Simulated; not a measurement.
Geometry relaxation, with input and output: TiO$_{2}$ (part 1 of 2)

- system: TiO$_{2}$ (3 atoms in the cell)
- method: DFT PBEsol, scalar-relativistic, plane waves, PAW, no spin polarisation

The structure was made by swapping elements on the sites of another compound; it need not be a known phase. It belongs to a series of runs on one base structure; here: S -> O, Zr -> Ti on all its sites, cell and atoms relaxed. Figures and captions count atoms from 1; the log counts them from 0 in places.

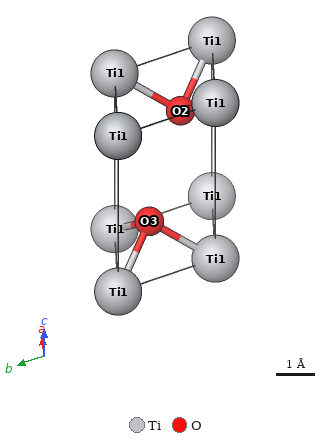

Fig. 1: The input geometry (ball-and-stick view of the cell of the calculation, seen at an oblique angle; atoms are numbered from 1 in the order of the input). An atom can appear more than once, as a periodic image. Near neighbours in the periodic cell (some may lie outside the picture): Ti has 6 O at 2.13 Å; O has 3 Ti at 2.13 Å.

## Input file
```yaml
crystal:
  lattice:
    - [3.0277407991, 0.0, 0.0]
    - [-1.5138703995, 2.6221004481, 0.0]
    - [0.0, 0.0, 4.9136360273]
  atoms:
    - { symbol: Ti, position: [0.0, 0.0, 0.0] }
    - { symbol: O, position: [0.6666666667, 0.3333333333, 0.7531560895] }
    - { symbol: O, position: [0.3333333333, 0.6666666667, 0.2468439105] }
basis:
  ecutwfc: 420
kpoints:
  mp_grid: { grid: [6, 6, 4] }
hamiltonian:
  xc: pbesol
scf:
  occupations: { method: gaussian, width: 0.1 }
output:
  forces: true
  stress: true
  eigenvalues: true
relax:
  adjacent_minimum: "off"
  f_tol: 0.05
  max_steps: 60
  cell: { stress_tol: 0.5 }
```

Run as:
```bash
dft run input.yaml --threads 1 --pin off --max-ram 2560MiB --backend cpu --events-out ev --progress --plain --runs-dir out
```

## Log
```
Engine: dft, x86_64-unknown-linux-gnu
Pseudopotentials: kind: paw
Pseudopotential: Ti, paw, valence charge 12, recommended cutoff 420 eV (normal), Ti.paw
Pseudopotential: O, paw, valence charge 6, recommended cutoff 420 eV (normal), O.paw
Functional definition: PBEsol
  exchange = pbesol_x
  correlation = pbesol_c
Crystal: 3 atoms, lattice volume = 39.010 Å³
Basis set: ecut = 420 eV, 737 PW (Γ), exchange–correlation on 48×48×72 points (8 copies of the dense FFT grid, shifted against one another)
Bands: 16, of which v1, the nominal top of the filled ones, is band 12 counted from 1 (11 counted from 0)
Symmetry: 12 space group operations
Space group: P-3m1 (ITA 164), of the structure as read, at distance tolerance 3.4e-5 Å
k-points: 24 of 144
Non-local potential: Ti, projectors of the file, l = 0: 3, l = 1: 2, l = 2: 3, l = 3: 1
Non-local potential: O, projectors of the file, l = 0: 2, l = 1: 2, l = 2: 1
PAW form: soft (Blöchl's): semilocal exchange-correlation on the pseudo side does not see the compensation charge
PAW frozen core: Ti, regenerated for the run's functional, and the local potential with it (the file was generated under x = pbe(κ = 0.804, μ = 0.2195149727645171), c = pbe(β = 0.06672455060314922))
PAW frozen core: O, regenerated for the run's functional, and the local potential with it (the file was generated under x = pbe(κ = 0.804, μ = 0.2195149727645171), c = pbe(β = 0.06672455060314922))
PAW one-centre angular grid: Ti, 590 points (default); XC on 64 Gauss nodes
PAW one-centre angular grid: O, 110 points (default); XC on 64 Gauss nodes
Initial density: superposition of atomic densities (neutral atoms: chi_scale 0, normalization atom), corrected by the library's trained network
Initial wavefunctions: pseudopotential atomic-orbital guess
Functional: x = pbesol(κ = 0.804, μ = 0.12345679012345678), c = pbesol(β = 0.046)
SCF iter   1: F=—  HF=-3598.060062 eV  |F-HF|=—  |Δ(HF+E_count)|=         —  Δρ=1.71e-2  dr2=1.10e-1  ethr=1.77e-3  ⟨swp⟩=5.2  Hψ=1881  notcnv=0
preconditioner: auto → none  [insulator: Δε(μ)=1.448 eV  Ē_g=8.595 eV  σ=0.100 eV  W_gap=1.00  n_scr=8 (ndim 8)  ℏωp=23.8 eV  f_vac=0.094  D(μ)=0.00/eV (n_scr^D=0)  ε∞_Penn≈8.7]
SCF iter   2: F=—  HF=-3598.115751 eV  |F-HF|=—  |Δ(HF+E_count)|=   5.57e-2  Δρ=3.24e-2  dr2=5.48e-1  ethr=4.57e-4  ⟨swp⟩=2.0  Hψ=855  notcnv=0  recentre
SCF iter   3: F=—  HF=-3598.043377 eV  |F-HF|=—  |Δ(HF+E_count)|=   7.24e-2  Δρ=6.19e-3  dr2=1.37e-2  ethr=4.57e-4  ⟨swp⟩=2.0  Hψ=665  notcnv=0
SCF iter   4: F=—  HF=-3598.041064 eV  |F-HF|=—  |Δ(HF+E_count)|=   2.31e-3  Δρ=6.99e-4  dr2=4.67e-5  ethr=5.70e-5  ⟨swp⟩=2.0  Hψ=539  notcnv=0
SCF iter   5: F=—  HF=-3598.041110 eV  |F-HF|=—  |Δ(HF+E_count)|=   4.66e-5  Δρ=2.16e-4  dr2=1.45e-5  ethr=1.95e-7  ⟨swp⟩=2.0  Hψ=672  notcnv=0
SCF iter   6: F=—  HF=-3598.041110 eV  |F-HF|=—  |Δ(HF+E_count)|=   1.00e-7  Δρ=2.91e-5  dr2=1.93e-7  ethr=6.02e-8  ⟨swp⟩=3.0  Hψ=747  notcnv=0
SCF iter   7: F=-3598.041110 eV  HF=-3598.041110 eV  |F-HF|=9.66e-9  |Δ(HF+E_count)|=   7.13e-8  Δρ=5.97e-6  dr2=9.21e-9  ethr=4.17e-10  ⟨swp⟩=5.8  Hψ=1709  notcnv=0
SCF 1 converged in 7 iterations: F = -3598.041110 eV  dr2 = 9.21e-9
  greatest PAW one-centre occupation: 0.999 electrons in one spin orbital (limit 2), on the Ti atom at site 0 (counted from 0), in its partial waves of l = 0
relax step   1: F+E_penalty+E_count = -3598.04111029 eV  Δ(F+E_penalty+E_count) = +0.000e0 eV  max|allowed force component| = 4.325e0 eV/Å  Δτ_max = 0.0000 Å  P = -29.756 GPa  Ω = 39.010 Å³  (7 SCF iters, dr2 threshold 1.00e-7 eV, accepted)
Crystal: 3 atoms, lattice volume = 37.965 Å³
Basis set: ecut = 420 eV, 723 PW (Γ), exchange–correlation on 48×48×72 points (8 copies of the dense FFT grid, shifted against one another)
Initial density: handed on by an earlier stage of this run
Initial wavefunctions: those handed on with the density
iter 1 solved again at ethr=1.78e-3 eV; its pass at ethr=3.10e-3 eV (dr2=4.28e-1 eV) is discarded
SCF iter   1: F=—  HF=-3599.364695 eV  |F-HF|=—  |Δ(HF+E_count)|=         —  Δρ=3.86e-2  dr2=4.26e-1  ethr=1.78e-3  ⟨swp⟩=1.0  Hψ=2620  notcnv=0
preconditioner: auto → none  [insulator: Δε(μ)=2.796 eV  Ē_g=9.874 eV  σ=0.100 eV  W_gap=1.00  n_scr=8 (ndim 8)  ℏωp=24.1 eV  f_vac=0.149  D(μ)=0.00/eV (n_scr^D=0)  ε∞_Penn≈7.0]
SCF iter   2: F=—  HF=-3599.490718 eV  |F-HF|=—  |Δ(HF+E_count)|=   1.26e-1  Δρ=5.73e-2  dr2=1.42e0  ethr=1.77e-3  ⟨swp⟩=2.1  Hψ=674  notcnv=0  recentre
SCF iter   3: F=—  HF=-3599.292608 eV  |F-HF|=—  |Δ(HF+E_count)|=   1.98e-1  Δρ=1.42e-2  dr2=4.45e-2  ethr=1.77e-3  ⟨swp⟩=2.7  Hψ=829  notcnv=0
SCF iter   4: F=—  HF=-3599.286991 eV  |F-HF|=—  |Δ(HF+E_count)|=   5.62e-3  Δρ=3.29e-3  dr2=1.17e-3  ethr=1.86e-4  ⟨swp⟩=2.0  Hψ=603  notcnv=0
SCF iter   5: F=—  HF=-3599.287441 eV  |F-HF|=—  |Δ(HF+E_count)|=   4.50e-4  Δρ=4.28e-4  dr2=1.76e-5  ethr=4.89e-6  ⟨swp⟩=2.6  Hψ=555  notcnv=0
SCF iter   6: F=—  HF=-3599.287451 eV  |F-HF|=—  |Δ(HF+E_count)|=   1.05e-5  Δρ=7.28e-5  dr2=6.29e-7  ethr=7.34e-8  ⟨swp⟩=2.5  Hψ=558  notcnv=0
SCF iter   7: F=-3599.287451 eV  HF=-3599.287451 eV  |F-HF|=1.65e-9  |Δ(HF+E_count)|=   6.01e-8  Δρ=1.17e-5  dr2=1.48e-8  ethr=1.25e-9  ⟨swp⟩=5.3  Hψ=1672  notcnv=0
SCF 2 converged in 7 iterations: F = -3599.287451 eV  dr2 = 1.48e-8
relax step   2: F+E_penalty+E_count = -3599.28745142 eV  Δ(F+E_penalty+E_count) = -1.246e0 eV  max|allowed force component| = 1.077e0 eV/Å  Δτ_max = 0.1946 Å  P = -12.986 GPa  Ω = 37.965 Å³  energy of the carried Pulay correction = +4.456e-3 eV  (7 SCF iters, dr2 threshold 3.00e-7 eV, accepted)
Crystal: 3 atoms, lattice volume = 36.634 Å³
Basis set: ecut = 420 eV, 713 PW (Γ), exchange–correlation on 48×48×72 points (8 copies of the dense FFT grid, shifted against one another)
iter 1 solved again at ethr=3.09e-4 eV; its pass at ethr=3.10e-3 eV (dr2=7.42e-2 eV) is discarded
SCF iter   1: F=—  HF=-3599.399124 eV  |F-HF|=—  |Δ(HF+E_count)|=         —  Δρ=1.63e-2  dr2=7.60e-2  ethr=3.09e-4  ⟨swp⟩=1.1  Hψ=2646  notcnv=0
preconditioner: auto → none  [insulator: Δε(μ)=2.895 eV  Ē_g=10.492 eV  σ=0.100 eV  W_gap=1.00  n_scr=8 (ndim 8)  ℏωp=24.5 eV  f_vac=0.200  D(μ)=0.00/eV (n_scr^D=0)  ε∞_Penn≈6.5]
SCF iter   2: F=—  HF=-3599.380427 eV  |F-HF|=—  |Δ(HF+E_count)|=   1.87e-2  Δρ=9.72e-3  dr2=3.33e-2  ethr=3.09e-4  ⟨swp⟩=2.0  Hψ=672  notcnv=0
SCF iter   3: F=—  HF=-3599.377955 eV  |F-HF|=—  |Δ(HF+E_count)|=   2.47e-3  Δρ=6.24e-3  dr2=1.42e-2  ethr=1.39e-4  ⟨swp⟩=2.0  Hψ=651  notcnv=0
SCF iter   4: F=—  HF=-3599.376002 eV  |F-HF|=—  |Δ(HF+E_count)|=   1.95e-3  Δρ=2.66e-3  dr2=2.26e-3  ethr=5.90e-5  ⟨swp⟩=2.0  Hψ=423  notcnv=0
SCF iter   5: F=—  HF=-3599.375874 eV  |F-HF|=—  |Δ(HF+E_count)|=   1.28e-4  Δρ=4.79e-4  dr2=5.70e-5  ethr=9.40e-6  ⟨swp⟩=2.5  Hψ=501  notcnv=0
SCF iter   6: F=—  HF=-3599.375868 eV  |F-HF|=—  |Δ(HF+E_count)|=   6.39e-6  Δρ=8.76e-5  dr2=8.98e-7  ethr=2.38e-7  ⟨swp⟩=2.4  Hψ=578  notcnv=0
SCF iter   7: F=-3599.375868 eV  HF=-3599.375868 eV  |F-HF|=1.99e-8  |Δ(HF+E_count)|=   2.09e-7  Δρ=1.45e-5  dr2=4.01e-8  ethr=1.25e-9  ⟨swp⟩=6.9  Hψ=1866  notcnv=0
SCF 3 converged in 7 iterations: F = -3599.375868 eV  dr2 = 4.01e-8
relax step   3: F+E_penalty+E_count = -3599.37586789 eV  Δ(F+E_penalty+E_count) = -8.842e-2 eV  max|allowed force component| = 8.817e-1 eV/Å  Δτ_max = 0.0894 Å  P = +9.110 GPa  Ω = 36.634 Å³  energy of the carried Pulay correction = +1.031e-2 eV  (7 SCF iters, dr2 threshold 3.00e-7 eV, accepted)
Crystal: 3 atoms, lattice volume = 37.010 Å³
Basis set: ecut = 420 eV, 701 PW (Γ), exchange–correlation on 48×48×72 points (8 copies of the dense FFT grid, shifted against one another)
iter 1 solved again at ethr=5.74e-5 eV; its pass at ethr=3.10e-3 eV (dr2=1.38e-2 eV) is discarded
SCF iter   1: F=—  HF=-3599.422860 eV  |F-HF|=—  |Δ(HF+E_count)|=         —  Δρ=7.17e-3  dr2=1.39e-2  ethr=5.74e-5  ⟨swp⟩=1.2  Hψ=2590  notcnv=0
preconditioner: auto → none  [insulator: Δε(μ)=2.638 eV  Ē_g=10.081 eV  σ=0.100 eV  W_gap=1.00  n_scr=8 (ndim 8)  ℏωp=24.4 eV  f_vac=0.186  D(μ)=0.00/eV (n_scr^D=0)  ε∞_Penn≈6.9]
SCF iter   2: F=—  HF=-3599.419754 eV  |F-HF|=—  |Δ(HF+E_count)|=   3.11e-3  Δρ=4.50e-3  dr2=7.48e-3  ethr=5.74e-5  ⟨swp⟩=2.0  Hψ=626  notcnv=0
SCF iter   3: F=—  HF=-3599.419142 eV  |F-HF|=—  |Δ(HF+E_count)|=   6.11e-4  Δρ=2.90e-3  dr2=3.18e-3  ethr=3.12e-5  ⟨swp⟩=2.0  Hψ=639  notcnv=0
SCF iter   4: F=—  HF=-3599.418728 eV  |F-HF|=—  |Δ(HF+E_count)|=   4.14e-4  Δρ=1.22e-3  dr2=4.84e-4  ethr=1.32e-5  ⟨swp⟩=1.8  Hψ=403  notcnv=0
SCF iter   5: F=—  HF=-3599.418702 eV  |F-HF|=—  |Δ(HF+E_count)|=   2.60e-5  Δρ=2.34e-4  dr2=1.69e-5  ethr=2.02e-6  ⟨swp⟩=2.2  Hψ=452  notcnv=0
SCF iter   6: F=—  HF=-3599.418697 eV  |F-HF|=—  |Δ(HF+E_count)|=   5.30e-6  Δρ=4.42e-5  dr2=2.31e-7  ethr=1.25e-9  ⟨swp⟩=4.4  Hψ=1876  notcnv=0
SCF iter   7: F=-3599.418697 eV  HF=-3599.418697 eV  |F-HF|=5.55e-8  |Δ(HF+E_count)|=   3.82e-8  Δρ=1.30e-5  dr2=5.86e-8  ethr=9.63e-10  ⟨swp⟩=2.5  Hψ=1490  notcnv=0
SCF 4 converged in 7 iterations: F = -3599.418697 eV  dr2 = 5.86e-8
relax step   4: F+E_penalty+E_count = -3599.41869684 eV  Δ(F+E_penalty+E_count) = -4.283e-2 eV  max|allowed force component| = 1.121e-1 eV/Å  Δτ_max = 0.0442 Å  P = -0.938 GPa  Ω = 37.010 Å³  energy of the carried Pulay correction = +8.636e-3 eV  (7 SCF iters, dr2 threshold 3.00e-7 eV, accepted)
Crystal: 3 atoms, lattice volume = 37.113 Å³
iter 1 solved again at ethr=2.76e-7 eV; its pass at ethr=3.10e-3 eV (dr2=6.62e-5 eV) is discarded
SCF iter   1: F=—  HF=-3599.419734 eV  |F-HF|=—  |Δ(HF+E_count)|=         —  Δρ=6.10e-4  dr2=5.24e-5  ethr=2.76e-7  ⟨swp⟩=3.0  Hψ=2714  notcnv=0
preconditioner: auto → none  [insulator: Δε(μ)=2.697 eV  Ē_g=10.128 eV  σ=0.100 eV  W_gap=1.00  n_scr=8 (ndim 8)  ℏωp=24.4 eV  f_vac=0.189  D(μ)=0.00/eV (n_scr^D=0)  ε∞_Penn≈6.8]
SCF iter   2: F=—  HF=-3599.419736 eV  |F-HF|=—  |Δ(HF+E_count)|=   2.56e-6  Δρ=2.69e-4  dr2=1.58e-5  ethr=2.18e-7  ⟨swp⟩=2.0  Hψ=548  notcnv=0
SCF iter   3: F=—  HF=-3599.419748 eV  |F-HF|=—  |Δ(HF+E_count)|=   1.15e-5  Δρ=2.79e-4  dr2=2.76e-5  ethr=6.56e-8  ⟨swp⟩=2.1  Hψ=602  notcnv=0
SCF iter   4: F=—  HF=-3599.419745 eV  |F-HF|=—  |Δ(HF+E_count)|=   2.91e-6  Δρ=7.37e-5  dr2=1.48e-6  ethr=6.56e-8  ⟨swp⟩=2.2  Hψ=541  notcnv=0
SCF iter   5: F=-3599.419746 eV  HF=-3599.419746 eV  |F-HF|=2.47e-8  |Δ(HF+E_count)|=   8.57e-7  Δρ=1.13e-5  dr2=3.84e-8  ethr=1.25e-9  ⟨swp⟩=3.2  Hψ=1477  notcnv=0
SCF 5 converged in 5 iterations: F = -3599.419746 eV  dr2 = 3.84e-8
relax step   5: F+E_penalty+E_count = -3599.41974579 eV  Δ(F+E_penalty+E_count) = -1.049e-3 eV  max|allowed force component| = 5.109e-2 eV/Å  Δτ_max = 0.0067 Å  P = -0.166 GPa  Ω = 37.113 Å³  energy of the carried Pulay correction = +8.177e-3 eV  (5 SCF iters, dr2 threshold 3.00e-7 eV, accepted)
Crystal: 3 atoms, lattice volume = 37.694 Å³
iter 1 solved again at ethr=1.91e-6 eV; its pass at ethr=3.10e-3 eV (dr2=4.57e-4 eV) is discarded
SCF iter   1: F=—  HF=-3599.418344 eV  |F-HF|=—  |Δ(HF+E_count)|=         —  Δρ=1.44e-3  dr2=4.72e-4  ethr=1.91e-6  ⟨swp⟩=2.0  Hψ=2896  notcnv=0
preconditioner: auto → none  [insulator: Δε(μ)=2.742 eV  Ē_g=10.156 eV  σ=0.100 eV  W_gap=1.00  n_scr=10 (ndim 8)  ℏωp=24.2 eV  f_vac=0.207  D(μ)=0.00/eV (n_scr^D=0)  ε∞_Penn≈6.7]
SCF iter   2: F=—  HF=-3599.418522 eV  |F-HF|=—  |Δ(HF+E_count)|=   1.78e-4  Δρ=8.70e-4  dr2=2.20e-4  ethr=1.91e-6  ⟨swp⟩=2.0  Hψ=516  notcnv=0
SCF iter   3: F=—  HF=-3599.418658 eV  |F-HF|=—  |Δ(HF+E_count)|=   1.36e-4  Δρ=1.15e-3  dr2=5.02e-4  ethr=9.18e-7  ⟨swp⟩=2.2  Hψ=612  notcnv=0  recentre
SCF iter   4: F=—  HF=-3599.418588 eV  |F-HF|=—  |Δ(HF+E_count)|=   6.95e-5  Δρ=1.15e-4  dr2=3.15e-6  ethr=9.18e-7  ⟨swp⟩=2.2  Hψ=546  notcnv=0
SCF iter   5: F=—  HF=-3599.418563 eV  |F-HF|=—  |Δ(HF+E_count)|=   2.52e-5  Δρ=2.31e-5  dr2=1.29e-7  ethr=6.80e-10  ⟨swp⟩=4.7  Hψ=2003  notcnv=0
SCF iter   6: F=-3599.418563 eV  HF=-3599.418563 eV  |F-HF|=5.39e-9  |Δ(HF+E_count)|=   1.98e-7  Δρ=6.17e-6  dr2=9.73e-9  ethr=5.38e-10  ⟨swp⟩=2.8  Hψ=1546  notcnv=0
SCF 6 converged in 6 iterations: F = -3599.418563 eV  dr2 = 9.73e-9
relax step   6: F+E_penalty+E_count = -3599.41856332 eV  Δ(F+E_penalty+E_count) = +1.182e-3 eV  max|allowed force component| = 5.026e-2 eV/Å  Δτ_max = 0.0198 Å  P = +0.406 GPa  Ω = 37.694 Å³  energy of the carried Pulay correction = +5.631e-3 eV  (6 SCF iters, dr2 threshold 1.63e-7 eV, accepted)
Crystal: 3 atoms, lattice volume = 37.867 Å³
iter 1 solved again at ethr=3.88e-7 eV; its pass at ethr=3.10e-3 eV (dr2=9.31e-5 eV) is discarded
```

The PBEsol cell relaxation behind this (3 atoms in its input) took 13 s (wall time) on one thread of Intel Xeon Platinum 8175M (Skylake/Cascade Lake), with a peak memory of 0.38 GiB. The host was shared, so the time is rough. The program was a development build.
